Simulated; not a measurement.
# LiCl: a closer look at a trial structure, part 3 of 4

This session takes a relaxed cell of LiCl and sets out to see whether it has a gap, which orbitals make up the states near it and how charge is shared, tighten the relaxation, compute its phonons and locate the band edges and the effective masses.

DFT PBE, scalar-relativistic, plane waves, PAW.

### Step 6. Force constants and dispersion

Contents of input.yaml:

```yaml
crystal:
  lattice:
    - [5.4016105516, 3.118621306, 1.2364709698]
    - [-5.4016105516, 3.118621306, 1.2364709698]
    - [0.0, -6.2372426121, 1.2364709696]
  atoms:
    - { symbol: Li, position: [0.7991421568, 0.1863939921, 0.7991421568] }
    - { symbol: Li, position: [0.1863939921, 0.7991421568, 0.7991421568] }
    - { symbol: Li, position: [0.7991421568, 0.7991421568, 0.1863939921] }
    - { symbol: Cl, position: [0.1930080863, 0.1930080863, 0.8293055216] }
    - { symbol: Cl, position: [0.8293055216, 0.1930080863, 0.1930080863] }
    - { symbol: Cl, position: [0.1930080863, 0.8293055216, 0.1930080863] }
basis:
  ecutwfc: 420
kpoints:
  mp_grid: { grid: [6, 6, 6] }
hamiltonian:
  xc: pbe
scf:
  occupations: { method: fixed }
output:
  eigenvalues: true
phonons:
  method: dfpt
  dielectric: true
  rigid_motions: translations
  eigenvectors: true
  qmesh: [2, 2, 2]
  temperatures: { t_max: 1000, t_step: 100 }
  qpath:
    path:
      - [[0.0, 0.0, 0.0], [0.5, 0.0, 0.0], [0.5, -0.5, 0.5], [0.19286606, -0.80713394, 0.19286606]]
      - [[0.19286606, 0.19286606, 0.19286606], [0.0, 0.0, 0.0], [0.5, -0.5, 0.0]]
    npoints: 8
```

Started as:

```console
dft run input.yaml --threads 1 --pin off --max-ram 2560MiB --backend cpu --events-out ev --progress --plain --runs-dir out
```

Output:

```text
Warning: phonons: the dynamical matrix that this run interpolates holds no multipole term above the dipole-dipole one, and a site of this crystal is no centre of inversion, so its interpolated transverse optical and acoustic branches and sound speeds can stay off near Gamma, and the density of states and the thermodynamics with them. What a run solves at a wave vector of phonons.qpoints, Gamma apart, where the deck admits one, is free of this, and under fd what a larger phonons.supercell samples
Warning: RAYON_NUM_THREADS=1 ignored (pool sized by the plan → 1); use --threads N
Engine: dft, aarch64-unknown-linux-gnu
Pseudopotentials: kind: paw
Pseudopotential: Li, paw, valence charge 3, recommended cutoff 420 eV (normal), Li.paw
Pseudopotential: Cl, paw, valence charge 7, recommended cutoff 420 eV (normal), Cl.paw
Functional definition: PBE
  parameter kappa = 0.804
  parameter beta = 0.06672455060314922
  exchange = pbe_x(kappa = kappa, mu = beta*pi^2/3)
  correlation = pbe_c(beta = beta)
Crystal: 6 atoms, lattice volume = 124.974 Å³
Basis set: ecut = 420 eV, 2441 PW (Γ), exchange–correlation on 90×90×90 points (8 copies of the dense FFT grid, shifted against one another)
Bands: 21, of which v1, the nominal top of the filled ones, is band 15 counted from 1 (14 counted from 0)
Symmetry: 6 space group operations
k-points: 112 of 216 (irreducible under 1 space group operation, time reversal used)
Non-local potential: Li, projectors of the file, l = 0: 3, l = 1: 2, l = 2: 1
Non-local potential: Cl, projectors of the file, l = 0: 2, l = 1: 2, l = 2: 2
PAW form: soft (Blöchl's): semilocal exchange-correlation on the pseudo side does not see the compensation charge
PAW one-centre angular grid: Li, 110 points (default); XC on 64 Gauss nodes
PAW one-centre angular grid: Cl, 110 points (default); XC on 64 Gauss nodes
Initial density: superposition of atomic densities (neutral atoms: chi_scale 0, normalization atom), corrected by the library's trained network
Initial wavefunctions: pseudopotential atomic-orbital guess
Functional: x = pbe(κ = 0.804, μ = 0.2195149727645171), c = pbe(β = 0.06672455060314922)
SCF iter   1: F=—  HF=-3863.402002 eV  |F-HF|=—  |Δ(HF+E_count)|=         —  Δρ=4.43e-4  dr2=1.73e-4  ethr=1.77e-3  ⟨swp⟩=5.0  Hψ=10021  notcnv=0  defer=404
preconditioner: auto → Resta (q_TF=auto, 2.151 Å⁻¹)  ε∞=2.7  [insulator: Δε(μ)=5.728 eV  Ē_g=12.398 eV  n_scr=18 (ndim 8)  ℏωp=16.3 eV  f_vac=0.066  ε∞_Penn≈2.7]
SCF iter   2: F=—  HF=-3863.401031 eV  |F-HF|=—  |Δ(HF+E_count)|=   9.71e-4  Δρ=2.48e-4  dr2=7.59e-5  ethr=5.77e-7  ⟨swp⟩=2.0  Hψ=4836  notcnv=0  defer=445
SCF iter   3: F=—  HF=-3863.400997 eV  |F-HF|=—  |Δ(HF+E_count)|=   3.39e-5  Δρ=1.09e-4  dr2=1.27e-5  ethr=2.53e-7  ⟨swp⟩=2.0  Hψ=3151  notcnv=0  defer=411
SCF iter   4: F=—  HF=-3863.401003 eV  |F-HF|=—  |Δ(HF+E_count)|=   5.74e-6  Δρ=3.33e-5  dr2=1.32e-6  ethr=4.23e-8  ⟨swp⟩=2.0  Hψ=3683  notcnv=0  defer=410
SCF iter   5: F=—  HF=-3863.400917 eV  |F-HF|=—  |Δ(HF+E_count)|=   8.53e-5  Δρ=8.64e-6  dr2=8.64e-8  ethr=4.40e-9  ⟨swp⟩=2.1  Hψ=3213  notcnv=0  defer=197
SCF iter   6: F=—  HF=-3863.400917 eV  |F-HF|=—  |Δ(HF+E_count)|=   5.13e-8  Δρ=7.83e-7  dr2=9.88e-10  ethr=2.88e-10  ⟨swp⟩=2.0  Hψ=3428  notcnv=0  defer=199
SCF iter   7: F=—  HF=-3863.400917 eV  |F-HF|=—  |Δ(HF+E_count)|=   1.96e-9  Δρ=3.15e-7  dr2=1.44e-10  ethr=1.00e-12  ⟨swp⟩=13.1  Hψ=16104  notcnv=0
SCF iter   8: F=-3863.400917 eV  HF=-3863.400917 eV  |F-HF|=3.64e-12  |Δ(HF+E_count)|=  1.42e-10  Δρ=8.33e-8  dr2=9.81e-12  ethr=1.00e-12  ⟨swp⟩=5.8  Hψ=9210  notcnv=0
SCF 1 converged in 8 iterations: F = -3863.400917 eV  dr2 = 9.81e-12
NSCF: frozen V_eff on 2 k-points
DFPT response loops at Γ: preconditioner auto → none (the input reference at scf.mixing.eps_inf says where Resta's filter doesn't serve); β = 0.50; Broyden in place of MSR1
── the response to a field inside a basis, on 6×6×6 k-points: an SCF that follows is theirs, and a resumed run solves both again ──
Bands: 16, of which v1, the nominal top of the filled ones, is band 15 counted from 1 (14 counted from 0)
k-points: 28 of 216 (time reversal used)
Initial density: handed on by an earlier stage of this run
Initial wavefunctions: pseudopotential atomic-orbital guess (no wavefunctions were taken with the density)
Eigensolver: Dense (28 Hₖ)
SCF iter   1: F=—  HF=-3863.396087 eV  |F-HF|=—  |Δ(HF+E_count)|=         —  Δρ=7.87e-5  dr2=1.35e-6  ethr=1.00e-1
preconditioner: auto → Resta (q_TF=auto, 2.151 Å⁻¹)  ε∞=3.2  [insulator: Δε(μ)=5.969 eV  Ē_g=10.930 eV  n_scr=18 (ndim 8)  ℏωp=16.3 eV  f_vac=0.065  ε∞_Penn≈3.2]
SCF iter   2: F=—  HF=-3863.396089 eV  |F-HF|=—  |Δ(HF+E_count)|=   2.26e-6  Δρ=4.13e-5  dr2=4.01e-7  ethr=4.52e-9
SCF iter   3: F=-3863.396090 eV  HF=-3863.396090 eV  |F-HF|=4.06e-9  |Δ(HF+E_count)|=   9.53e-7  Δρ=1.95e-6  dr2=3.17e-9  ethr=1.34e-9
SCF 1 converged in 3 iterations: F = -3863.396090 eV  dr2 = 3.17e-9
DFPT response loops at Γ: mixed as the last ones told, above
NSCF: frozen V_eff on 32 k-points
NSCF: frozen V_eff on 224 k-points
DFPT response loops at q = (0, 0, -0.5) (fractional): mixed as the last ones told, above
NSCF: frozen V_eff on 224 k-points
DFPT response loops at q = (0, -0.5, -0.5) (fractional): preconditioner auto → Resta (q_TF=auto, 2.151 Å⁻¹)  ε∞=3.2 (no band partly filled); β = 1.00, the filter's whole step (`scf.mixing.beta` (0.50) is not read by the response loops at its default; to damp them type it under 1.00, their step now; it binds the ground state too); Broyden in place of MSR1
NSCF: frozen V_eff on 224 k-points
DFPT response loops at q = (-0.5, -0.5, -0.5) (fractional): preconditioner auto → none (the input reference at scf.mixing.eps_inf says where Resta's filter doesn't serve); β = 0.50; Broyden in place of MSR1
SCF converged after 8 iterations
Free energy (F): -3863.400917 eV
Harris-Foulkes:  -3863.400917 eV  (|F-HF|=3.64e-12)
Internal energy: -3863.400917 eV  (E = F + TS)
E sigma→0 (E₀):  -3863.400917 eV
Fermi energy:    -0.153877 eV
--- Per-component energies (eV) ---
  E_band       = -356.161595
  E_kinetic    = 550.649227
  E_local      = -1216.614477  (includes V_loc(G=0)·N_el)
  E_nonlocal   = -14.101052
  E_hartree    = 381.477202
  E_xc         = -355.345551
  E_vxc        = -409.773333  (∫ρ·V_xc dr)
  E_paw        = -2041.377182  (= ΣΔE_a)
  E_vpaw       = -29.276738  (= ΣTr[D̂ρ^β])
  E_aug_tail   = 0.000308  (compensation charges beyond the density's cutoff)
  E_ewald      = -1168.089392
  E_smearing   = -0.000000  (= −TS)
  E_closure    = 0.000000  (closes the sum)
  Σ components = -3863.400917   (vs F -3863.400917, Δ=0.00e0)
--- Band table (eV; the first three rows and the last of 112) ---
  k-point 0: bands = ["-43.3228", "-43.3207", "-43.3207", "-13.0008", "-12.6200", "-12.6200", "-2.2788", "-1.6007", "-1.6007", "-1.4213", "-0.5101", "-0.5101", "-0.1782", "-0.1539", "-0.1539", "5.5699", "8.5893", "8.5893", "8.9589", "9.7918", "9.9334"]
  k-point 1: bands = ["-43.3225", "-43.3206", "-43.3205", "-12.9370", "-12.5999", "-12.5900", "-2.1471", "-1.6456", "-1.5331", "-1.3306", "-0.8717", "-0.7871", "-0.6013", "-0.2449", "-0.2428", "6.1418", "8.5123", "8.9405", "9.0502", "9.4502", "9.7725"]
  k-point 2: bands = ["-43.3217", "-43.3206", "-43.3203", "-12.7903", "-12.5735", "-12.5284", "-1.8774", "-1.7964", "-1.7353", "-1.5281", "-1.2594", "-1.0996", "-0.8325", "-0.4327", "-0.4076", "6.9775", "8.0008", "8.2206", "8.5627", "8.8611", "10.2147"]
  k-point 111: bands = ["-43.3211", "-43.3211", "-43.3198", "-12.6447", "-12.6447", "-12.4832", "-2.0749", "-2.0749", "-1.9281", "-1.3491", "-1.2381", "-1.2381", "-0.5920", "-0.5920", "-0.3913", "7.0116", "7.0116", "7.2991", "9.4498", "9.4498", "10.3335"]
--- Phonons (Γ-DFPT): 5 representative perturbations + reference, on 112 of 216 k-points (Σ response iterations 18) ---
  k mesh reduced under 1 symmetry operation, with k and −k counted as one. Each operation leaves every solved perturbation unchanged. A smaller set is not considered because the run solves the response to a homogeneous field
  ASR residual: 1.232e-4 → 0.000e0 eV/Å²; symmetrization residual: 6.261e-6 eV/Å²
  ASR residual per site (eV/Å²): 8.45e-6 8.45e-6 9.79e-6 1.23e-4 1.16e-4 1.16e-4
  Γ frequencies (cm⁻¹): 0.00 0.00 0.00 79.69 79.69 127.66 158.79 158.79 181.14 257.62 258.26 258.26 287.53 287.53 301.12 307.19 358.44 358.44
  ε∞ (high-frequency dielectric tensor):
        2.488940     0.000000    -0.000000
        0.000000     2.488940     0.000000
       -0.000000     0.000000     2.485728
  ε⁰ (static dielectric tensor: ions relaxed, cell fixed):
        5.294427     0.000000    -0.000000
        0.000000     5.294427    -0.000000
       -0.000000    -0.000000     5.546809
  ε⁰ − ε∞ (ionic part):
        2.805486     0.000000    -0.000000
        0.000000     2.805486    -0.000000
       -0.000000    -0.000000     3.061081
  softest optical mode at Γ: 79.69 cm⁻¹; the repairs (sum rule, projections) moved no ω² at Γ by more than (2.36 cm⁻¹)²
  Born effective charges Z* (e; rows j = field, columns β = displacement):
    site 0:
         1.02966    0.04538    0.04670
         0.04538    1.08206   -0.02696
         0.04438   -0.02562    1.03492
    site 1:
         1.02966   -0.04538   -0.04670
        -0.04538    1.08206   -0.02696
        -0.04438   -0.02562    1.03492
    site 2:
         1.10826    0.00000   -0.00000
         0.00000    1.00346    0.05393
        -0.00000    0.05124    1.03492
    site 3:
        -1.14191   -0.00000    0.00000
        -0.00000   -0.96981   -0.04124
         0.00000   -0.04449   -1.03492
    site 4:
        -1.01283    0.07452    0.03571
         0.07452   -1.09888    0.02062
         0.03853    0.02224   -1.03492
    site 5:
        -1.01283   -0.07452   -0.03571
        -0.07452   -1.09888    0.02062
        -0.03853    0.02224   -1.03492
  Z* charge neutrality: 3.309e-3 e pre-enforcement
  solved inside a basis spanned on kpoints, on 6×6×6 k-points, its susceptibility summed on 10×10×10: ε∞ is read to err by 5.0e-3, Z* by 8.9e-3 e (field_mesh: kpoints solves on kpoints); Z* is corrected for what the basis lacks
  optical modes at Γ without the LO–TO term, one row a degenerate level:
      ω (cm⁻¹)  modes    IR ((D/Å)²/amu)
         79.69      2             0.0019
        127.66      1             0.0007
        158.79      2             0.0552
        181.14      1             0.0000
        257.62      1             9.4403
        258.26      2             2.7950
        287.53      2            22.8945
        301.12      1             3.3617
        307.19      1             0.0000
        358.44      2             0.9591
  optical modes at Γ + LO–TO along q̂ = [1.0000, 0.0000, 0.0000]:
      ω (cm⁻¹)  modes    IR ((D/Å)²/amu)
         79.69      1             0.0009
         79.71      1             0.0002
        127.66      1             0.0007
        158.79      1             0.0276
        159.02      1             0.0040
        181.14      1             0.0000
        257.62      1             9.4403
        258.26      1             1.3975
        261.12      1             0.0308
        287.53      1            11.4472
        301.12      1             3.3617
        307.19      1             0.0000
        353.87      1             0.4089
        358.44      1             0.4795
        419.44      1            12.9089
  optical modes at Γ + LO–TO along q̂ = [0.0000, 1.0000, 0.0000]:
      ω (cm⁻¹)  modes    IR ((D/Å)²/amu)
         79.69      1             0.0009
         79.71      1             0.0002
        127.66      1             0.0007
        158.79      1             0.0276
        159.02      1             0.0040
        181.14      1             0.0000
        257.62      1             9.4403
        258.26      1             1.3975
        261.12      1             0.0308
        287.53      1            11.4472
        301.12      1             3.3617
        307.19      1             0.0000
        353.87      1             0.4089
        358.44      1             0.4795
        419.44      1            12.9089
  optical modes at Γ + LO–TO along q̂ = [0.0000, 0.0000, 1.0000]:
      ω (cm⁻¹)  modes    IR ((D/Å)²/amu)
         79.69      2             0.0019
        127.67      1             0.0001
        158.79      2             0.0552
        181.14      1             0.0000
        258.26      2             2.7950
        287.53      2            22.8945
        287.79      1             0.2374
        307.19      1             0.0000
        358.44      2             0.9591
        402.64      1            12.5652
--- Phonons (arbitrary-q DFPT): 4 irreducible q on the 2×2×2 mesh ---
  q = [0.0000, 0.0000, 0.0000] (star 1, of the zone-centre solve; hermiticity 3.47e-6, symmetrization 8.68e-7): -0.00 -0.00 -0.00 79.69 79.69 127.66 158.79 158.79 181.14 257.62 258.26 258.26 287.53 287.53 301.12 307.19 358.44 358.44
  q = [0.0000, 0.0000, -0.5000] (star 3, 12 solved perturbations in 1080 linear systems a pass and spin channel, the states on 112 of 216 k-point pairs; hermiticity 1.54e-7, symmetrization 2.91e-13): 75.79 88.69 112.11 113.48 134.50 144.24 154.35 167.28 175.82 264.40 271.88 281.69 292.18 294.97 300.01 346.32 347.54 365.02
  q = [0.0000, -0.5000, -0.5000] (star 3, 10 solved perturbations in 1032 linear systems a pass and spin channel, the states on 112 of 216 k-point pairs; hermiticity 3.17e-6, symmetrization 2.00e-9): 38.26 62.69 71.19 76.24 94.15 98.90 124.13 137.57 179.68 256.01 257.28 261.91 287.94 295.51 300.82 385.85 393.06 401.22
  q = [-0.5000, -0.5000, -0.5000] (star 1, 5 solved perturbations in 384 linear systems a pass and spin channel, the states on 112 of 216 k-point pairs; hermiticity 3.05e-6, symmetrization 1.38e-9): 60.52 91.24 91.24 111.14 117.32 117.32 168.25 177.32 177.32 254.24 275.41 284.32 284.32 293.03 293.03 351.20 384.93 384.93
  sum rule: each row above includes the acoustic sum rule's correction from the zone centre's row sums; it moved no ω² by more than (0.97 cm⁻¹)²
  mesh force constants: q→R imaginary residual 0.00e0; ASR residual 1.232e-4 → 0.000e0 eV/Å²; symmetrization residual 5.329e-15 eV/Å²
  interpolated dispersion: 43 rows × 18 modes
  density of states and harmonic sums: on the 18×18×18 q-mesh, interpolated from the force constants of a 2×2×2 supercell (with the dipole–dipole term)
  largest difference from the sums on the solved wave vectors: F 7.38e-2 eV, S 1.06e-4 and C_V 3.21e-5 eV/K
  zero-point energy: 0.237542 eV/cell   skipped modes (ω ≤ 0): 3   left out of the sums: 2.86e-5 of the cell's modes: C_V's classical limit lies that fraction below 3 k_B per atom; for a crystal, a wire or a layer, F and S can be off by more, and a phonons.interpolated_qmesh denser along its periods is the remedy for the sampling
```

It took 20 min on 1 thread of Arm Neoverse V1, shared host; peak memory 1.4 GiB.

From phbands.tsv, interpolated from the 2×2×2 mesh, the frequencies at the labelled points (cm⁻¹; i: imaginary):

```
point                                                            frequencies
    L  76 89 112 114 134 144 154 167 176 264 272 282 292 295 300 346 348 365
    T   60 91 91 111 117 117 168 177 177 254 275 284 284 293 293 351 385 385
   P0  84 84 118 118 126 126 167 167 170 263 263 296 296 302 304 347 348 348
   P2  84 84 118 118 126 126 167 167 170 263 263 296 296 302 304 347 348 348
    F      38 63 71 76 94 99 124 138 180 256 257 262 288 296 301 386 393 401
```

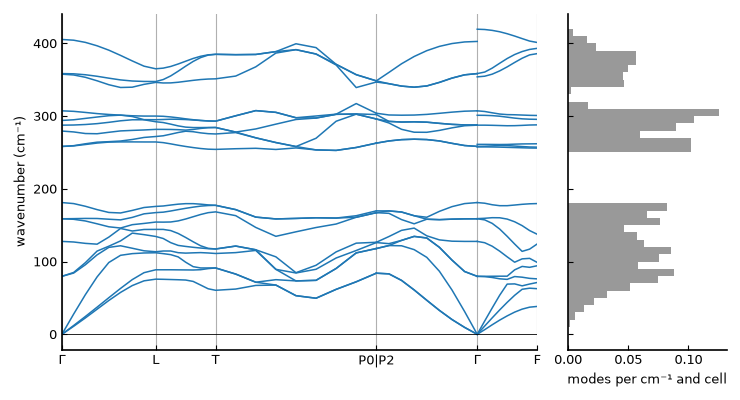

Phonon dispersion and density of states; imaginary frequencies are drawn below zero; the LO field is included.

phthermo.tsv, divided by the number of atoms:

```tsv
T (K)	F_vib (meV)	S (k_B)	C_V (k_B)
0	39.6	0.00	0.00
100	35.8	1.14	1.56
200	19.7	2.54	2.41
300	-6.9	3.58	2.71
400	-41.3	4.38	2.83
500	-81.9	5.02	2.89
600	-127.4	5.55	2.92
700	-177.2	6.00	2.94
800	-230.6	6.39	2.95
900	-287.3	6.74	2.96
1000	-346.7	7.05	2.97
```

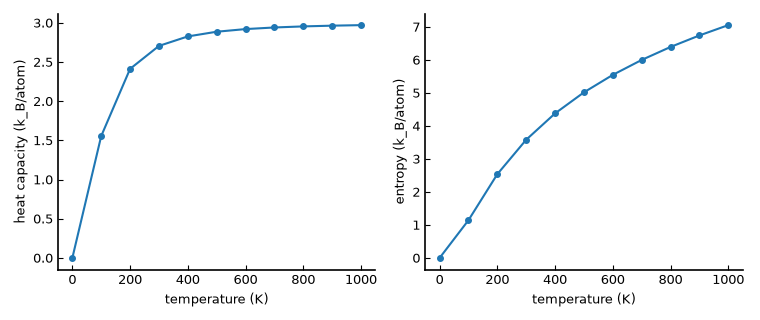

Harmonic heat capacity and entropy; the classical limit of the heat capacity is 3 k_B.

### Step 7. Band edges anywhere in the zone

Contents of input.yaml:

```yaml
crystal:
  lattice:
    - [5.4018626351, 3.1187668465, 1.2364890186]
    - [-5.4018626351, 3.1187668465, 1.2364890186]
    - [0.0, -6.2375336931, 1.2364890184]
  atoms:
    - { symbol: Li, position: [0.7991333562, 0.1864739082, 0.7991333562] }
    - { symbol: Li, position: [0.1864739082, 0.7991333562, 0.7991333562] }
    - { symbol: Li, position: [0.7991333562, 0.7991333562, 0.1864739082] }
    - { symbol: Cl, position: [0.1929445374, 0.1929445374, 0.8293703045] }
    - { symbol: Cl, position: [0.8293703045, 0.1929445374, 0.1929445374] }
    - { symbol: Cl, position: [0.1929445374, 0.8293703045, 0.1929445374] }
basis:
  ecutwfc: 420
kpoints:
  mp_grid: { grid: [6, 6, 6] }
  band_path: { path: [VBM, CBM], npoints: 2 }
hamiltonian:
  xc: pbe
scf:
  occupations: { method: gaussian, width: 0.02 }
output:
  forces: false
  stress: false
  eigenvalues: true
checkpoint:
  read: start.run
  write: ck
  compress: false
  write_wavefunctions: false
  write_every: 100000
```

Started as:

```console
dft run input.yaml --threads 1 --pin off --max-ram 2560MiB --backend cpu --events-out ev --progress --plain --runs-dir out
```

Output, shortened:

```text
Warning: checkpoint.read: basis.xc_grid differs: saved 2, current 1 (points along each axis for each point of the dense box; where the key is left out runs that use forces, runs that use the stress, dielectric runs by a finite field, finite-displacement phonons, runs of [...]
Warning: RAYON_NUM_THREADS=1 ignored (pool sized by the plan → 1); use --threads N
[...]
Pseudopotentials: kind: paw
Pseudopotential: Li, paw, valence charge 3, recommended cutoff 420 eV (normal), Li.paw
Pseudopotential: Cl, paw, valence charge 7, recommended cutoff 420 eV (normal), Cl.paw
Functional definition: PBE
[...]
SCF iter   3: F=-3863.400929 eV  HF=-3863.400929 eV  |F-HF|=2.79e-10  |Δ(HF+E_count)|=  5.65e-10  Δρ=2.63e-7  dr2=1.02e-10  ethr=1.27e-12  ⟨swp⟩=1.0  Hψ=1759  notcnv=0
[...]
NSCF: frozen V_eff on 32 k-points
NSCF: frozen V_eff on 32 k-points
NSCF: frozen V_eff on 29 k-points
NSCF: frozen V_eff on 10 k-points
NSCF: frozen V_eff on 9 k-points
NSCF: frozen V_eff on 3 k-points
NSCF: frozen V_eff on 3 k-points
NSCF: frozen V_eff on 3 k-points
SCF converged after 3 iterations
Free energy (F): -3863.400929 eV
[...]
E sigma→0 (E₀):  -3863.400929 eV
Fermi energy:    2.706881 eV
[...]
--- Band table (eV; the first three rows and the last of 32) ---
[... band rows left out ...]
[...]
```

It took 18 s on 1 thread of Arm Neoverse V1, shared host; peak memory 0.34 GiB.

start.run is the saved state of the run that this one goes on from.

[end of part 3 of 4]
